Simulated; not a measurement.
**Run report: CH$_{3}$BCl$_{3}$F$_{3}$Sn, single-point calculation**

System: CH$_{3}$BCl$_{3}$F$_{3}$Sn.
Method: RKS PBE0-D4/def2-TZVPP.

The geometry is the reactant side of a reaction. The reaction was set up to form B1–C6 and F2–Sn5 and to break B1–F2 and Sn5–C6 (atoms counted from 1 in the order of the input); sticks are drawn by distance alone. The geometry comes from this level: PBE0-D4/def2-TZVP.

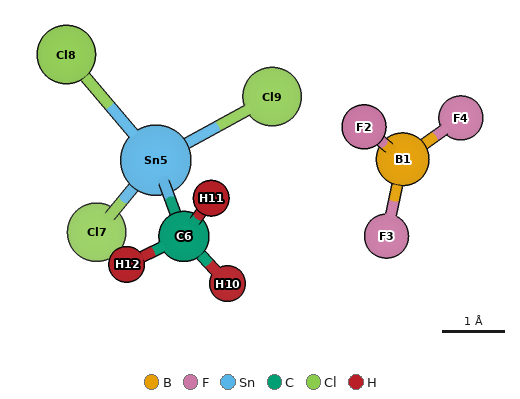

*The structure as given in the input (ball-and-stick view, seen at a tilt; atoms are numbered from 1 in the order of the input). Sticks mark near contacts.*

The input
```yaml
crystal:
  periodic: [false, false, false]
  atoms:
    - {symbol: B, position_ang: [0.594051, -2.488002, -0.189368]}
    - {symbol: F, position_ang: [0.461982, -2.132799, 1.071090]}
    - {symbol: F, position_ang: [-0.361463, -2.185662, -1.042328]}
    - {symbol: F, position_ang: [1.610747, -3.219873, -0.567136]}
    - {symbol: Sn, position_ang: [0.426756, 1.621742, -0.180739]}
    - {symbol: C, position_ang: [-1.357478, 0.719781, 0.498146]}
    - {symbol: Cl, position_ang: [0.098895, 2.960446, -2.030109]}
    - {symbol: Cl, position_ang: [1.429245, 2.934849, 1.428633]}
    - {symbol: Cl, position_ang: [2.035018, 0.065050, -0.812053]}
    - {symbol: H, position_ang: [-1.755746, 0.099784, -0.302935]}
    - {symbol: H, position_ang: [-1.124747, 0.111675, 1.370348]}
    - {symbol: H, position_ang: [-2.057361, 1.513010, 0.756352]}
basis:
  gaussian: {orbitals: def2-TZVPP}
hamiltonian: {xc: pbe0, dispersion: d4}
output: {orbitals: {seedname: orbitals}}
```

Launch command:
```bash
dft run in.yaml --threads 4 --pin off --events-out ev --progress --plain --max-ram 66560MiB --backend cuda --devices 0, --max-vram 37GiB
```

The program's output
```
Functional definition: PBE0
  name "PBE0"
  cite "Adamo & Barone, J. Chem. Phys. 110, 6158 (1999) doi:10.1063/1.478522"
  cite "Perdew, Burke & Ernzerhof, Phys. Rev. Lett. 77, 3865 (1996) doi:10.1103/PhysRevLett.77.3865"
  parent pbe
  parameter a = 0.25
  parameter kappa = 0.804
  parameter beta = 0.06672455060314922
  exchange = (1 - a)*pbe_x(kappa = kappa, mu = beta*pi^2/3) + a*exact_x
  correlation = pbe_c(beta = beta)
2430 factors; their error is unknown
mean field evaluation 1: about -53296.1236 eV, gradient 6.8e1 eV
mean field evaluation 2: about -53290.4620 eV, gradient 8.5e1 eV
mean field evaluation 4: about -53304.6558 eV, gradient 2.4e0 eV
mean field evaluation 8: about -53304.6743 eV, gradient 4.6e-2 eV
mean field evaluation 16: about -53304.8717 eV, gradient 2.0e-4 eV
mean field -53304.87174791 eV, -1958.9179053958 hartree, gradient 3.9e-5 eV, S^2 0.000000; 0 other end points of the search recorded, 0 dependent functions left out
reference -53304.87178986 eV, -1958.9179069376 hartree; 57, 57 occupied and 316, 316 virtual orbitals, 2430 factors
Total energy: -53305.23539589 eV, -1958.9312692127 hartree
```

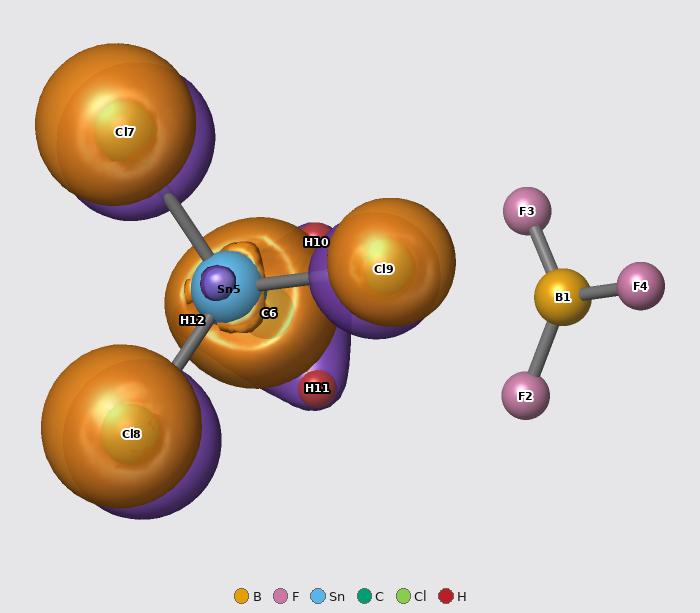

*The HOMO at ±0.1 Å⁻³ᐟ² (orange and purple are the two phases), seen from the side.*

By Hirshfeld shares it lies mainly on Cl8 (25 %), Cl7 (25 %), C6 (20 %), Sn5 (10 %) and Cl9 (10 %). Its energy is −9.22 eV.

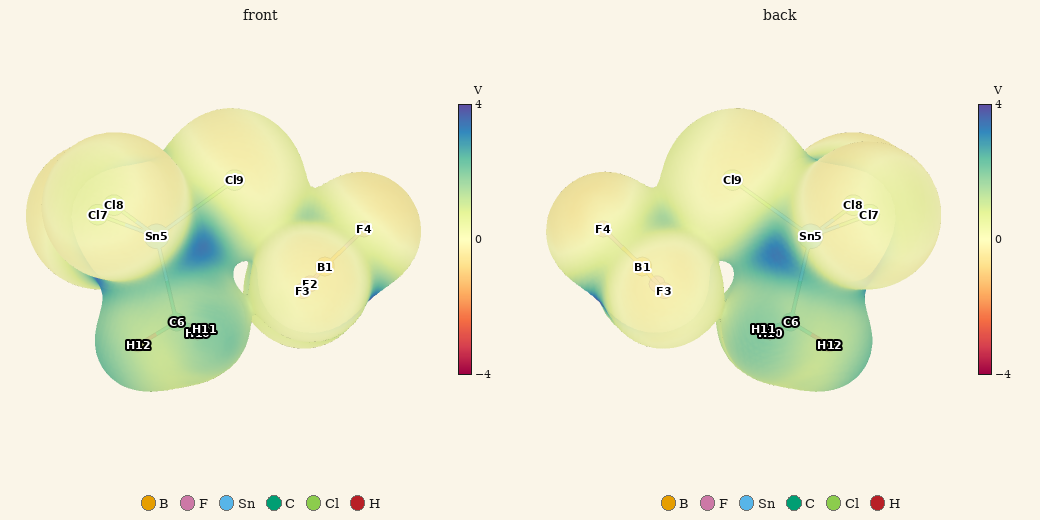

*The molecular electrostatic potential painted on the density surface at 0.004 e/bohr³, seen face on and from behind; the colour scale runs from red (negative) to blue (positive).*

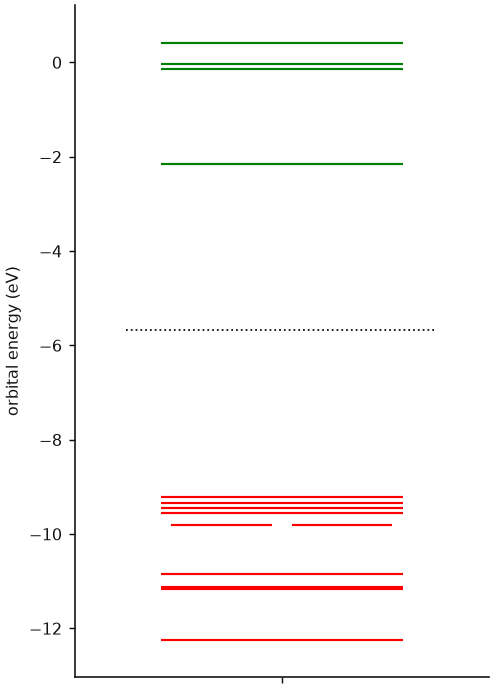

*Orbital energies near the frontier; the dotted line parts filled from empty levels, and levels within 0.02 eV of each other stand side by side.*

Highest filled −9.22 eV, lowest empty −2.14 eV, 7.08 eV apart.

Results in brief

| quantity | value |
| --- | --- |
| outcome | converged |
| total energy | −53305.2354 eV |
| mean-field energy | −53304.8718 eV |
| dispersion energy | −0.3636 eV |
| SCF solution under orbital rotations | stable |
| HOMO | −9.22 eV |
| LUMO | −2.14 eV |
| hardware | 4 CPU threads and a GPU, shared host |
| wall time | 2.8 s (CPU time 4 s) |
| peak memory | 0.91 GiB |

Hardware: one NVIDIA H100 GPU, with 4 threads of AMD EPYC 7R13. The machine and GPU were shared, and the program was a development build.
